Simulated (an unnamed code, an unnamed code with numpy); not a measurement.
# Si: band edges, effective masses and transport, part 2 of 2

Aim: where do the bands of Si have their extrema, how heavy are electrons and holes, and what Seebeck coefficient follows?

unnamed code; DFT r2SCAN, scalar-relativistic, plane waves, PAW; PAW set soft_1.

So far. Step 5 (Bands over the whole zone): On this path the gap is indirect, 0.78 eV, with the valence top at Γ and the conduction bottom between Γ and X. The least direct gap is 2.74 eV. Step 8 (Curvature at the band edges): The refined gap is 0.771 eV, 41 meV under the value on the ground-state mesh, which misses an extremum. The valence top is threefold here, which spin–orbit coupling would split.

## (9) Transport from the interpolated bands (continued)

Rigid bands, constant relaxation time; rows that the mesh does not resolve are left out; x, y and z agree. Transport, by row, the first 40 of 48 rows:

```csv
T (K),"doping (cm^-3, + holes)",mu - E_VBM (eV),S x (uV/K),sigma/tau x (1/(Ω m s)),kappa_e/tau x (W/(m K s)),S² sigma/tau x (W/(m K² s)),"R_H, B along z (cm³/C)",Lorenz number (1e-8 V²/K²),conductivity mass (m_e),minority/majority carriers,mean S with tau ~ 1/DOS (uV/K)
300,-1.00e21,1.041,-46.1,8.15e19,5.77e14,1.73e11,-0.00397,2.36,0.346,7.00e-20,-30
300,-3.00e20,0.9071,-78.7,2.70e19,1.90e14,1.67e11,-0.016,2.34,0.313,4.10e-17,-34.7
300,-1.00e20,0.8325,-132.9,9.67e18,6.07e13,1.71e11,-0.0527,2.09,0.292,2.20e-15,-91.3
300,-3.00e19,0.782,-220.7,2.98e18,1.70e13,1.45e11,-0.179,1.91,0.284,5.20e-14,-178.8
300,-1.00e19,0.7478,-310.9,9.99e17,5.52e12,9.66e10,-0.539,1.84,0.282,5.90e-13,-267.7
300,-3.00e18,0.7146,-413.1,3.00e17,1.64e12,5.13e10,-1.8,1.82,0.281,7.10e-12,-369.2
300,-1.00e18,0.6857,-507.4,1.00e17,5.44e11,2.58e10,-5.4,1.81,0.281,6.50e-11,-463.2
300,-1.00e17,0.6259,-705.6,1.00e16,5.43e10,4.99e9,-54,1.81,0.281,6.60e-9,-661.3
300,1.00e17,0.1388,715.1,9.36e15,6.06e10,4.79e9,62.2,2.16,0.301,6.60e-9,622.9
300,1.00e18,0.0789,517.1,9.38e16,6.06e11,2.51e10,6.21,2.15,0.3,6.50e-11,425.1
300,3.00e18,0.0498,423.5,2.82e17,1.82e12,5.06e10,2.06,2.14,0.299,7.00e-12,331.7
300,1.00e19,0.0161,323.1,9.52e17,6.02e12,9.94e10,0.609,2.11,0.296,5.70e-13,232.9
300,3.00e19,-0.0187,236.8,2.92e18,1.77e13,1.64e11,0.197,2.02,0.29,4.90e-14,154.4
300,1.00e20,-0.0669,149.1,9.88e18,5.58e13,2.19e11,0.0551,1.88,0.285,2.30e-15,102.7
300,3.00e20,-0.1371,73.6,2.85e19,1.76e14,1.54e11,0.0169,2.06,0.297,5.10e-17,58.1
300,1.00e21,-0.3028,32.5,8.04e19,5.86e14,8.51e10,0.00464,2.43,0.351,2.50e-20,14.4
600,-1.00e21,1.032,-86.7,8.11e19,1.10e15,6.10e11,-0.00397,2.25,0.347,1.60e-10,-53.5
600,-3.00e20,0.8851,-146.8,2.62e19,3.43e14,5.63e11,-0.0153,2.19,0.323,9.30e-9,-88.5
600,-1.00e20,0.7966,-220.6,9.10e18,1.14e14,4.43e11,-0.049,2.08,0.31,1.60e-7,-159.9
600,-3.00e19,0.7218,-316.2,2.78e18,3.37e13,2.78e11,-0.167,2.02,0.304,2.20e-6,-255.8
600,-1.00e19,0.6613,-408.5,9.32e17,1.12e13,1.55e11,-0.505,2,0.303,2.10e-5,-348.2
600,-3.00e18,0.5977,-511,2.80e17,3.46e12,7.31e10,-1.68,2.06,0.302,2.40e-4,-450.7
600,-1.00e18,0.5406,-601.9,9.38e16,1.49e12,3.40e10,-5.02,2.65,0.301,0.0022,-541.6
600,-1.00e17,0.4301,-551.6,1.28e16,2.90e12,3.90e9,-26.3,37.7,-,0.16,-493.1
600,1.00e17,0.3343,556.4,1.29e16,2.86e12,4.00e9,29.6,36.9,-,0.16,524
600,1.00e18,0.2238,602.5,9.48e16,1.33e12,3.44e10,5.41,2.34,0.298,0.0022,540.3
600,3.00e18,0.1667,511.5,2.83e17,2.99e12,7.41e10,1.82,1.76,0.298,2.40e-4,449.3
600,1.00e19,0.1031,408.6,9.44e17,9.60e12,1.58e11,0.543,1.7,0.299,2.10e-5,348
600,3.00e19,0.0426,315.3,2.83e18,2.88e13,2.81e11,0.18,1.69,0.299,2.20e-6,259
600,1.00e20,-0.0319,215.4,9.37e18,9.72e13,4.35e11,0.0525,1.73,0.301,1.60e-7,170.9
600,3.00e20,-0.1225,130.4,2.71e19,3.09e14,4.61e11,0.0167,1.9,0.312,9.00e-9,99
600,1.00e21,-0.2946,65.4,7.98e19,1.09e15,3.42e11,0.00469,2.28,0.353,9.70e-11,35.1
900,-1.00e21,1.015,-121.8,8.06e19,1.57e15,1.20e12,-0.00391,2.16,0.35,3.20e-7,-79
900,-3.00e20,0.8503,-197.4,2.54e19,4.80e14,9.90e11,-0.0145,2.1,0.333,8.90e-6,-135.5
900,-1.00e20,0.7409,-280,8.69e18,1.62e14,6.82e11,-0.0457,2.07,0.324,1.10e-4,-213.6
900,-3.00e19,0.6385,-377.3,2.64e18,5.40e13,3.76e11,-0.154,2.27,0.32,0.0014,-309.7
900,-1.00e19,0.5515,-455.1,9.04e17,3.36e13,1.87e11,-0.445,4.13,0.316,0.012,-386.9
900,-3.00e18,0.4655,-431,3.33e17,5.30e13,6.18e10,-0.971,17.7,-,0.11,-362.1
900,-1.00e18,0.4138,-227.9,2.20e17,7.49e13,1.15e10,-0.666,37.7,-,0.43,-167
900,-1.00e17,0.3841,-26.2,2.03e17,8.07e13,1.39e8,0.0594,44.2,-,0.92,17.5
```

Mean of the diagonal. Table of Seebeck coefficient by p-type doping:

```csv
p-type doping (cm^-3),300 K (μV/K),600 K (μV/K),900 K (μV/K)
1.0e17,715,556,23.5
1.0e18,517,602,223
3.0e18,424,512,420
1.0e19,323,409,439
3.0e19,237,315,360
1.0e20,149,215,261
3.0e20,73.6,130,173
1.0e21,32.5,65.4,96
```

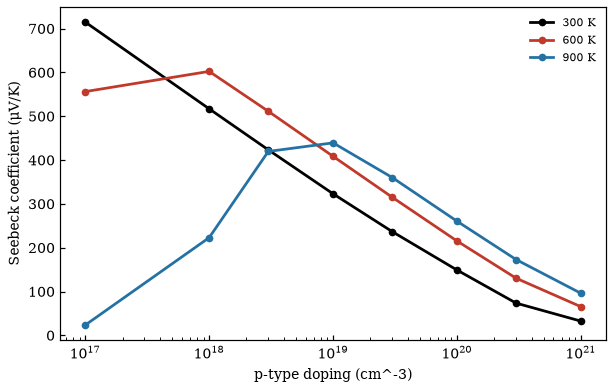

Seebeck coefficient, plotted against p-type doping.

Density of states against energy, zero at the valence-band maximum; read off at these points:

```csv
energy (eV),density of states (states/eV/cell)
-1.46,1.15
-1.40,1.08
-1.20,0.811
-1.00,0.606
-0.80,0.458
-0.60,0.345
-0.40,0.264
-0.20,0.164
0.00,0.008
0.20,0
0.40,0
0.60,0
0.80,0.056
1.00,0.27
1.20,0.350
1.40,0.458
1.60,0.584
1.80,0.678
2.00,0.917
2.20,1.02
```

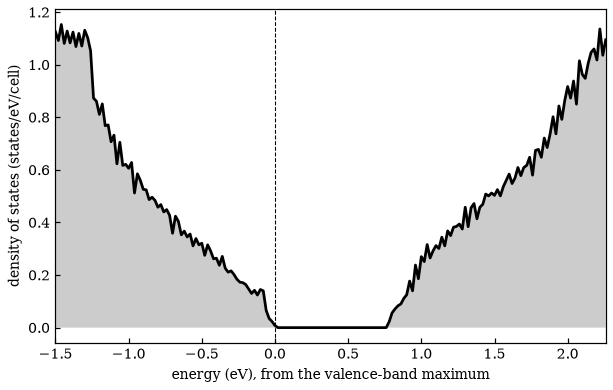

Density of states against energy.

The hot, lightly doped rows show conduction by both carriers. Its onset is set by the gap, which a semilocal level does not get right.

Settings: bands on 18×18×18 points, 1247 star functions (5 a point), sums on 108×108×108; no shift of the gap.

The thermal density-of-states mass of electrons, 1.1 mₑ, agrees with 1.1 mₑ from the curvature and the valley count.

## (10) Outcome

```yaml
gap: 0.771 eV, indirect
valence_band_maximum: Γ
conduction_band_minimum: Γ–X at 0.84
electron_masses_m: 0.191, 0.191, 0.934
electron_valleys: 6
hole_masses_along_100_from_the_top_branch_down_m: 0.252, 0.252, 0.172
hole_masses_along_111_from_the_top_branch_down_m: 0.63, 0.63, 0.0947
seebeck_coefficient_at_300_k_n_type_1e19_cm_minus3_x_y_z: -311, -311, -311 µV/K
seebeck_coefficient_at_300_k_p_type_1e19_cm_minus3_x_y_z: 323, 323, 323 µV/K
```

What this shows: Si has an indirect gap of 0.77 eV at this level, from Γ to Γ–X at 0.84, with conductivity masses of 0.26 mₑ (from the curvature) for electrons and 0.3 mₑ (thermal average) for holes. The conduction valley is strongly anisotropic: its heaviest mass is 4.9 times its lightest. The valence top is 3-fold degenerate, so holes have several branches whose masses depend on direction. At 1e20 cm⁻³ and 300 K the power factor over τ is larger for holes, by a factor of 1.3; equal relaxation times are assumed, which favours heavy bands. At low doping and high temperature, carriers excited across this gap cut the Seebeck coefficient and raise the Lorenz number. Between 1e17 and 1e18 cm⁻³ the Seebeck coefficient of holes falls by 198 µV/K, the (k/e) ln 10 = 198 µV/K a decade of a non-degenerate gas. At 300 K and 1e18 cm⁻³ the holes give a Lorenz number of 2.15e-8 V²/K², against 1.86e-8 for one parabolic band: non-parabolic or further bands raise it, and so does an edge that the interpolation resolves poorly, so the value is rough. Semilocal functionals usually give gaps that are too small, and light masses that are too light along with them. Without spin–orbit coupling the valence top is threefold; the coupling would split off one band and change the heavy-hole masses. The PAW files were made for PBE, whichever functional acts on the valence electrons.

Comparison with the measured values:

```
                 quantity  measured           r2SCAN
band gap (least gap) (eV)      1.12  0.77 (-0.35 eV)
```

Measured values from pmc:6179974 (2018).

**Verdict.** The band gap is off by -0.35 eV: fair agreement. Local and semilocal functionals usually give gaps below the measured ones. An optical gap can lie under the band gap by the exciton's binding. Zero-point and thermal motion shift the measured gap.

Measured cost of this study's runs, whether or not they are used above (unnamed code, r2SCAN, Si, 2 atoms, cutoff 500 eV), all on 4 threads of Intel Xeon at 2.50GHz (Skylake/Cascade Lake), shared host:

| run | k-mesh | dense mesh | runs | wall time |
| --- | --- | --- | --- | --- |
| SCF | 6×6×6 | – | 1 | 1.7 s |
| cell relaxation | 8×8×8 | – | 2 | 3.8 to 6.3 s each |
| SCF, dense-mesh levels and bands, from a saved state | 8×8×8 | 18×18×18 | 1 | 5.2 s |
| SCF and states at listed k-points, from a saved state | 8×8×8 | – | 3 | 2.1 to 3 s each |

Each time is that of one step. Some steps read the files of earlier runs, which need not all be listed here.

[Launcher and loader lines and one remark on files are left out of these logs.]

[Logs are printed without paths, hosts, clocks, repeated set-up lines and the standing remarks that a program may print on its own settings, such as how far it seeks lower states.]

[Hosts, paths, dates, database ids (printed as entryN), source tags and the programs' standing remarks are cut or masked in the printed files.]
